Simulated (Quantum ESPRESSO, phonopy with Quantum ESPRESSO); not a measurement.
# LiBr (Fm-3m): phonons against volume, part 7 of 8

Wanted: mode Grüneisen parameters of LiBr and a free-energy fit over volumes.

What experiment has found for this phase:
- volume expansion coefficient 149.4 1e-6/K and heat capacity C_P per formula unit 48.9 J/mol/K near room temperature (given in “High-Throughput Prediction of Finite-Temperature Properties using the Quasi-Harmonic Approximation”, 2016, arXiv:1603.06924)
- volume expansion coefficient 146.7 1e-6/K near room temperature (given in “Descriptors for thermal expansion in solids”, 2017, arXiv:1701.03966)

Quantum ESPRESSO 7.5; DFT LDA, scalar-relativistic, plane waves, PseudoDojo norm-conserving pseudopotentials.

So far. Step 17 (Self-consistent run, V/V0 1.04): The run ends at a pressure of -1.21 GPa. Step 18 (Zone-centre response): The Born charges sum to zero within 0.0018 e; the rest is removed before use. Acoustic frequencies in this log differ from zero by the error of the sum rule, which ph.x does not impose.

## (19) A displaced supercell

One atom (for the harmonic constants) or a pair of atoms (for the cubic ones) is moved by a few hundredths of an ångström; the forces on all atoms give a column of force constants. The threshold is tight because the forces are small.

System of this step: LiBr. It takes space group Imm2 (No. 44, orthorhombic). The conventional cell has a = 7.608 Å, b = 10.759 Å, c = 7.608 Å, α = 90.00°, β = 90.00°, γ = 90.00°. Nearest to Li lie 6 Br at 2.68 to 2.70 Å. Li has 6 Br at 2.69 Å nearest. Nearest to Li lie 6 Br at 2.69 Å. Nearest to Br lie 6 Li at 2.69 Å. Farther neighbours and most contacts between anions are not listed.

The input, disp-00001.in:

```
 &control
    calculation='scf',
    prefix='x',
    outdir='./tmp',
    pseudo_dir='./pseudo',
    tprnfor=.true.,
    disk_io='none',
 /
 &system
    ibrav=0,
    nat=16,
    ntyp=2,
    ecutwfc=74.0,
    occupations='fixed',
    nbnd=42,
 /
 &electrons
    conv_thr=1.0d-11,
    mixing_beta=0.7,
    electron_maxstep=100,
 /
ATOMIC_SPECIES
 Li      6.9400  Li.upf
 Br     79.9040  Br.upf
CELL_PARAMETERS angstrom
     0.000000000    5.379378949    5.379378949
     5.379378949    0.000000000    5.379378949
     5.379378949    5.379378949    0.000000000
ATOMIC_POSITIONS crystal
 Li     0.002628953   0.000000000   0.000000000
 Li     0.500000000   0.000000000   0.000000000
 Li     0.000000000   0.500000000   0.000000000
 Li     0.500000000   0.500000000   0.000000000
 Li     0.000000000   0.000000000   0.500000000
 Li     0.500000000   0.000000000   0.500000000
 Li     0.000000000   0.500000000   0.500000000
 Li     0.500000000   0.500000000   0.500000000
 Br     0.250000000   0.250000000   0.250000000
 Br     0.750000000   0.250000000   0.250000000
 Br     0.250000000   0.750000000   0.250000000
 Br     0.750000000   0.750000000   0.250000000
 Br     0.250000000   0.250000000   0.750000000
 Br     0.750000000   0.250000000   0.750000000
 Br     0.250000000   0.750000000   0.750000000
 Br     0.750000000   0.750000000   0.750000000
K_POINTS automatic
 3 3 3 0 0 0
```

Command:

```bash
$ OMP_NUM_THREADS=1 mpirun -n 4 pw.x -nk 4 -in disp-00001.in > disp-00001.out
```

What it wrote:

```text
[banner, memory and clock lines left out]
Program PWSCF v.7.5

     Message from routine setup:
     using ibrav=0 with symmetry is DISCOURAGED, use correct ibrav instead

     G-vector sticks info

     bravais-lattice index     =            0
     lattice parameter (alat)  =      14.3763  a.u.
     unit-cell volume          =    2100.9853 (a.u.)^3
     number of atoms/cell      =           16
     number of atomic types    =            2
     number of electrons       =        80.00
[...]
atom    1 type  1   force =     0.00000000   -0.00070370   -0.00070370
     atom    2 type  1   force =     0.00000000    0.00023396    0.00023396
     atom    3 type  1   force =     0.00021529   -0.00000603    0.00001865
[...]
atom   15 type  2   force =     0.00000195    0.00001444    0.00001444
     atom   16 type  2   force =     0.00000002   -0.00000121   -0.00000121

     Total force =     0.001268     Total SCF correction =     0.000001
     Message from routine punch:
     Nothing written, as per user request (disk_io='none')
[key lines of the parts left out:]
!    total energy              =    -368.25197842 Ry
convergence has been achieved in  10 iterations
```

It took 70 s on 4 MPI ranks of Arm Neoverse V1, shared host; 4.7 min of CPU time.

## (20) Phonons, V/V0 1.04

This step: DFT LDA, scalar-relativistic, plane waves, PseudoDojo norm-conserving pseudopotentials (phonopy with Quantum ESPRESSO 4.10.0 / 7.5).

The job ended after 73 s (8 threads).

No mode is imaginary beyond numerical noise along the path. The highest zone-centre mode (no LO–TO term) moved by -12.4 % for a volume change of +4.0 %.

The time given is that of the 2 pw.x runs on displaced cells behind this step.

## (21) Ground state at this cell, V/V0 1.06

A tight ground state at this cell gives the energy of this member; its pressure is the stress at this cutoff, which can carry an offset from the finite basis.

This step: DFT LDA, scalar-relativistic, plane waves, PseudoDojo norm-conserving pseudopotentials (Quantum ESPRESSO 7.5).

System of this step: LiBr. Symmetry: Fm-3m, No. 225, cubic system. Conventional cell: a = 5.414 Å, b = 5.414 Å, c = 5.414 Å, α = 90.00°, β = 90.00°, γ = 90.00°. Nearest to Li lie 6 Br at 2.71 Å. Nearest to Br lie 6 Li at 2.71 Å. Farther neighbours and most contacts between anions are not listed.

The input, scf.in:

```
 &control
    calculation='scf',
    prefix='x',
    outdir='./tmp',
    pseudo_dir='./pseudo',
    tprnfor=.true.,
    tstress=.true.,
 /
 &system
    ibrav=0,
    nat=2,
    ntyp=2,
    ecutwfc=74.0,
    occupations='fixed',
    nbnd=7,
 /
 &electrons
    conv_thr=1.0d-12,
    mixing_beta=0.7,
    electron_maxstep=100,
 /
ATOMIC_SPECIES
 Li      6.9400  Li.upf
 Br     79.9040  Br.upf
CELL_PARAMETERS angstrom
     0.000000000    2.706821716    2.706821716
     2.706821716    0.000000000    2.706821716
     2.706821716    2.706821716    0.000000000
ATOMIC_POSITIONS crystal
 Li     0.000000000   0.000000000   0.000000000
 Br     0.500000000   0.500000000   0.500000000
K_POINTS automatic
 8 8 8 0 0 0
```

Command:

```bash
$ OMP_NUM_THREADS=1 mpirun -n 8 pw.x -nk 8 -in scf.in > scf.out
```

What it wrote:

```text
[banner, memory and clock lines left out]
Program PWSCF v.7.5

     Message from routine setup:
     using ibrav=0 with symmetry is DISCOURAGED, use correct ibrav instead

     G-vector sticks info

     bravais-lattice index     =            0
     lattice parameter (alat)  =       7.2339  a.u.
     unit-cell volume          =     267.6736 (a.u.)^3
     number of atoms/cell      =            2
     number of atomic types    =            2
     number of electrons       =        10.00
[...]
atom    2 type  2   force =    -0.00000000   -0.00000000   -0.00000000

     Total force =     0.000000     Total SCF correction =     0.000000

     Computing stress (Cartesian axis) and pressure

          total   stress  (Ry/bohr**3)                   (kbar)     P=      -17.17
  -0.00011671  -0.00000000  -0.00000000          -17.17       -0.00       -0.00
  -0.00000000  -0.00011671  -0.00000000           -0.00      -17.17       -0.00
  -0.00000000  -0.00000000  -0.00011671           -0.00       -0.00      -17.17

     XML data file, charge density, pseudopotentials, collected wavefunctions
[key lines of the parts left out:]
!    total energy              =     -46.03103733 Ry
convergence has been achieved in   8 iterations
```

Elapsed: 2.5 s, on 8 MPI ranks.

The run ends at a pressure of -1.72 GPa.

## (22) Zone-centre response

In a polar crystal the Born charges and ε∞ give the long-range dipole term that a finite supercell misses. They are those of this k-mesh and were not tested on a denser one; where the gap is small they converge slowly, and the LO modes with them.

The input, ph.in:

```
phonons
 &inputph
    prefix='x',
    outdir='./tmp',
    fildyn='x.dyn',
    tr2_ph=1.0d-18,
    epsil=.true.,
 /
0.000000000 0.000000000 0.000000000
```

scf.in is that of step 21.

Command:

```bash
$ OMP_NUM_THREADS=1 mpirun -n 8 ph.x -nk 8 -in ph.in > ph.out
```

What it wrote:

```text
[banner, memory and clock lines left out]
Program PHONON v.7.5

     ./tmp/x.save/

     IMPORTANT: XC functional enforced from input :
     Exchange-correlation= PW
                           (   1   4   0   0   0   0   0)
     Any further DFT definition will be discarded
     Please, verify this is what you really want

     G-vector sticks info

     Reading collected, re-writing distributed wavefunctions in ./tmp/

     Number and degeneracy of irreps per q-point
       N         xq(1)         xq(2)         xq(3)   N irreps
[...]
freq (    1) =       0.011012 [THz] =       0.367308 [cm-1]
     freq (    2) =       0.011012 [THz] =       0.367308 [cm-1]
     freq (    3) =       0.011012 [THz] =       0.367308 [cm-1]
     freq (    4) =       4.788835 [THz] =     159.738325 [cm-1]
     freq (    5) =       4.788835 [THz] =     159.738325 [cm-1]
     freq (    6) =       4.788835 [THz] =     159.738325 [cm-1]
 **************************************************************************

     Mode symmetry, O_h (m-3m)  point group:

     freq (   1-   3) =          0.4  [cm-1]   --> T_1u G_15  G_4- I
     freq (   4-   6) =        159.7  [cm-1]   --> T_1u G_15  G_4- I
```

Elapsed: 30 s, on 8 MPI ranks.

ε∞:

```
3.59 0.00 0.00
0.00 3.59 0.00
0.00 0.00 3.59
```

The Born charges sum to zero within 0.0018 e; the rest is removed before use. Acoustic frequencies in this log differ from zero by the error of the sum rule, which ph.x does not impose.

## (23) Forces on a displaced cell

One atom (for the harmonic constants) or a pair of atoms (for the cubic ones) is moved by a few hundredths of an ångström; the forces on all atoms give a column of force constants. The threshold is tight because the forces are small.

System of this step: LiBr. The structure is orthorhombic, space group Imm2 (No. 44). The conventional cell has a = 7.656 Å, b = 10.827 Å, c = 7.656 Å, α = 90.00°, β = 90.00°, γ = 90.00°. Nearest to Li lie 6 Br at 2.69 to 2.72 Å. Li has 6 Br at 2.71 Å nearest. Nearest to Li lie 6 Br at 2.71 Å. Nearest to Br lie 6 Li at 2.71 Å. Farther neighbours and most contacts between anions are not listed.

disp-00001.in, as its differences from that of step 19:

```diff
@@ -25,7 +25,7 @@
 CELL_PARAMETERS angstrom
-     0.000000000    5.379378949    5.379378949
-     5.379378949    0.000000000    5.379378949
-     5.379378949    5.379378949    0.000000000
+     0.000000000    5.413643433    5.413643433
+     5.413643433    0.000000000    5.413643433
+     5.413643433    5.413643433    0.000000000
 ATOMIC_POSITIONS crystal
- Li     0.002628953   0.000000000   0.000000000
+ Li     0.002612314   0.000000000   0.000000000
  Li     0.500000000   0.000000000   0.000000000
```

Command:

```bash
$ OMP_NUM_THREADS=1 mpirun -n 4 pw.x -nk 4 -in disp-00001.in > disp-00001.out
```

What it wrote:

```text
[banner, memory and clock lines left out]
Program PWSCF v.7.5

     Message from routine setup:
     using ibrav=0 with symmetry is DISCOURAGED, use correct ibrav instead

     G-vector sticks info

     bravais-lattice index     =            0
     lattice parameter (alat)  =      14.4678  a.u.
     unit-cell volume          =    2141.3889 (a.u.)^3
     number of atoms/cell      =           16
     number of atomic types    =            2
     number of electrons       =        80.00
[...]
atom    1 type  1   force =     0.00000000   -0.00064907   -0.00064907
     atom    2 type  1   force =    -0.00000000    0.00023147    0.00023147
     atom    3 type  1   force =     0.00021318   -0.00000593    0.00001827
[...]
atom   15 type  2   force =     0.00000168    0.00001765    0.00001765
     atom   16 type  2   force =     0.00000008   -0.00000161   -0.00000161

     Total force =     0.001189     Total SCF correction =     0.000001
     Message from routine punch:
     Nothing written, as per user request (disk_io='none')
[key lines of the parts left out:]
!    total energy              =    -368.24800384 Ry
convergence has been achieved in  10 iterations
```

Run time: 71 s. Hardware: 4 MPI ranks.

## (24) Phonons, V/V0 1.06

This step: DFT LDA, scalar-relativistic, plane waves, PseudoDojo norm-conserving pseudopotentials (phonopy with Quantum ESPRESSO 4.10.0 / 7.5).

Wall time 74 s (8 threads); 9.6 min of CPU time.

Phonopy, LO-TO term from ph.x's tensors. The phonon branches at the labelled points (cm⁻¹):

```csv
point,branch 1,branch 2,branch 3,branch 4,branch 5,branch 6
Γ,0,0,0,160,160,327
X,75,75,110,169,169,186
U,72,96,101,164,203,231
jump to K,72,96,101,164,203,231
Γ,0,0,0,160,160,327
L,66,66,120,185,185,354
W,86,94,94,199,199,202
X,75,75,110,169,169,186
```

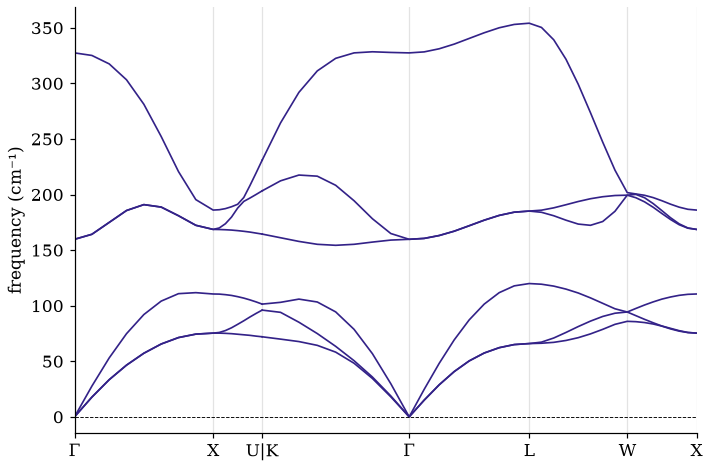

Phonon branches along the path.

No mode is imaginary beyond numerical noise along the path. The highest zone-centre mode (no LO–TO term) moved by -18.6 % for a volume change of +6.0 %.

The time given is that of the 2 pw.x runs on displaced cells behind this step.

## (25) Self-consistent run, V/V0 1.085

A tight ground state at this cell gives the energy of this member; its pressure is the stress at this cutoff, which can carry an offset from the finite basis.

This step: DFT LDA, scalar-relativistic, plane waves, PseudoDojo norm-conserving pseudopotentials (Quantum ESPRESSO 7.5).

System of this step: LiBr. It takes space group Fm-3m (No. 225, cubic). The conventional cell has a = 5.456 Å, b = 5.456 Å, c = 5.456 Å, α = 90.00°, β = 90.00°, γ = 90.00°. Nearest to Li lie 6 Br at 2.73 Å. Nearest to Br lie 6 Li at 2.73 Å. Farther neighbours and most contacts between anions are not listed.

scf.in, as its differences from that of step 22:

```diff
@@ -25,5 +25,5 @@
 CELL_PARAMETERS angstrom
-     0.000000000    2.706821716    2.706821716
-     2.706821716    0.000000000    2.706821716
-     2.706821716    2.706821716    0.000000000
+     0.000000000    2.727936623    2.727936623
+     2.727936623    0.000000000    2.727936623
+     2.727936623    2.727936623    0.000000000
 ATOMIC_POSITIONS crystal
```

Command:

```bash
$ OMP_NUM_THREADS=1 mpirun -n 8 pw.x -nk 8 -in scf.in > scf.out
```

What it wrote:

```text
[banner, memory and clock lines left out]
Program PWSCF v.7.5

     Message from routine setup:
     using ibrav=0 with symmetry is DISCOURAGED, use correct ibrav instead

     G-vector sticks info

     bravais-lattice index     =            0
     lattice parameter (alat)  =       7.2903  a.u.
     unit-cell volume          =     273.9867 (a.u.)^3
     number of atoms/cell      =            2
     number of atomic types    =            2
     number of electrons       =        10.00
[...]
atom    2 type  2   force =    -0.00000000   -0.00000000    0.00000000

     Total force =     0.000000     Total SCF correction =     0.000000

     Computing stress (Cartesian axis) and pressure

          total   stress  (Ry/bohr**3)                   (kbar)     P=      -22.80
  -0.00015496  -0.00000000  -0.00000000          -22.80       -0.00       -0.00
  -0.00000000  -0.00015496  -0.00000000           -0.00      -22.80       -0.00
  -0.00000000   0.00000000  -0.00015496           -0.00        0.00      -22.80

     XML data file, charge density, pseudopotentials, collected wavefunctions
[key lines of the parts left out:]
!    total energy              =     -46.03018145 Ry
convergence has been achieved in   8 iterations
```

It took 3 s on 8 MPI ranks; 22 s of CPU time.

The run ends at a pressure of -2.28 GPa.

## (26) Zone-centre response

In a polar crystal the Born charges and ε∞ give the long-range dipole term that a finite supercell misses. They are those of this k-mesh and were not tested on a denser one; where the gap is small they converge slowly, and the LO modes with them.

ph.in is that of step 22.

scf.in is that of step 25.

Command:

```bash
$ OMP_NUM_THREADS=1 mpirun -n 8 ph.x -nk 8 -in ph.in > ph.out
```

What it wrote:

```text
[banner, memory and clock lines left out]
Program PHONON v.7.5

     ./tmp/x.save/

     IMPORTANT: XC functional enforced from input :
     Exchange-correlation= PW
                           (   1   4   0   0   0   0   0)
     Any further DFT definition will be discarded
     Please, verify this is what you really want

     G-vector sticks info

     Reading collected, re-writing distributed wavefunctions in ./tmp/

     Number and degeneracy of irreps per q-point
       N         xq(1)         xq(2)         xq(3)   N irreps
[...]
freq (    1) =       0.010200 [THz] =       0.340232 [cm-1]
     freq (    2) =       0.010200 [THz] =       0.340232 [cm-1]
     freq (    3) =       0.010200 [THz] =       0.340232 [cm-1]
     freq (    4) =       4.333680 [THz] =     144.556008 [cm-1]
     freq (    5) =       4.333680 [THz] =     144.556008 [cm-1]
     freq (    6) =       4.333680 [THz] =     144.556008 [cm-1]
 **************************************************************************

     Mode symmetry, O_h (m-3m)  point group:

     freq (   1-   3) =          0.3  [cm-1]   --> T_1u G_15  G_4- I
     freq (   4-   6) =        144.6  [cm-1]   --> T_1u G_15  G_4- I
```

Elapsed: 30 s, on 8 MPI ranks; 4 min of CPU time.

The Born charges sum to zero within 0.0017 e; the rest is removed before use. Acoustic frequencies in this log differ from zero by the error of the sum rule, which ph.x does not impose.

## (27) A displaced supercell

One atom (for the harmonic constants) or a pair of atoms (for the cubic ones) is moved by a few hundredths of an ångström; the forces on all atoms give a column of force constants. The threshold is tight because the forces are small.

System of this step: LiBr. Symmetry: Imm2, No. 44, orthorhombic system. The conventional cell has a = 7.716 Å, b = 10.912 Å, c = 7.716 Å, α = 90.00°, β = 90.00°, γ = 90.00°. Li has 6 Br at 2.71 to 2.74 Å nearest. Li has 6 Br at 2.73 Å nearest. Nearest to Li lie 6 Br at 2.73 Å. Nearest to Br lie 6 Li at 2.73 Å. Farther neighbours and most contacts between anions are not listed.

disp-00001.in, as its differences from that of step 23:

```diff
@@ -25,7 +25,7 @@
 CELL_PARAMETERS angstrom
-     0.000000000    5.413643433    5.413643433
-     5.413643433    0.000000000    5.413643433
-     5.413643433    5.413643433    0.000000000
+     0.000000000    5.455873247    5.455873247
+     5.455873247    0.000000000    5.455873247
+     5.455873247    5.455873247    0.000000000
 ATOMIC_POSITIONS crystal
- Li     0.002612314   0.000000000   0.000000000
+ Li     0.002592094   0.000000000   0.000000000
  Li     0.500000000   0.000000000   0.000000000
```

Command:

```bash
$ OMP_NUM_THREADS=1 mpirun -n 4 pw.x -nk 4 -in disp-00001.in > disp-00001.out
```

What it wrote:

```text
[banner, memory and clock lines left out]
Program PWSCF v.7.5

     Message from routine setup:
     using ibrav=0 with symmetry is DISCOURAGED, use correct ibrav instead

     G-vector sticks info

     bravais-lattice index     =            0
     lattice parameter (alat)  =      14.5807  a.u.
     unit-cell volume          =    2191.8933 (a.u.)^3
     number of atoms/cell      =           16
     number of atomic types    =            2
     number of electrons       =        80.00
[...]
atom    1 type  1   force =    -0.00000000   -0.00058591   -0.00058591
     atom    2 type  1   force =     0.00000000    0.00022840    0.00022840
     atom    3 type  1   force =     0.00021057   -0.00000580    0.00001782
[...]
atom   15 type  2   force =     0.00000127    0.00002134    0.00002134
     atom   16 type  2   force =     0.00000003   -0.00000205   -0.00000205

     Total force =     0.001102     Total SCF correction =     0.000002
     Message from routine punch:
     Nothing written, as per user request (disk_io='none')
[key lines of the parts left out:]
!    total energy              =    -368.24118771 Ry
convergence has been achieved in  10 iterations
```

Run time: 69 s. Hardware: 4 MPI ranks; 4.6 min of CPU time.

## (28) Lattice dynamics at this volume, V/V0 1.085

This step: DFT LDA, scalar-relativistic, plane waves, PseudoDojo norm-conserving pseudopotentials (phonopy with Quantum ESPRESSO 4.10.0 / 7.5).

Run time: 72 s. Hardware: 8 threads.

No mode is imaginary beyond numerical noise along the path. The highest zone-centre mode (no LO–TO term) moved by -26.4 % for a volume change of +8.5 %.

The time given is that of the 2 pw.x runs on displaced cells behind this step.

[end of part 7 of 8]

[Logs are printed without paths, hosts, clocks, repeated set-up lines and the standing remarks that a program may print on its own settings, such as how far it seeks lower states.]

[Hosts, paths, dates, database ids (printed as entryN), source tags and the programs' standing remarks are cut or masked in the printed files.]

[A step with changed settings may run another functional than the one named; its input shows which.]

[Of the runs on displaced cells, only some may be shown.]
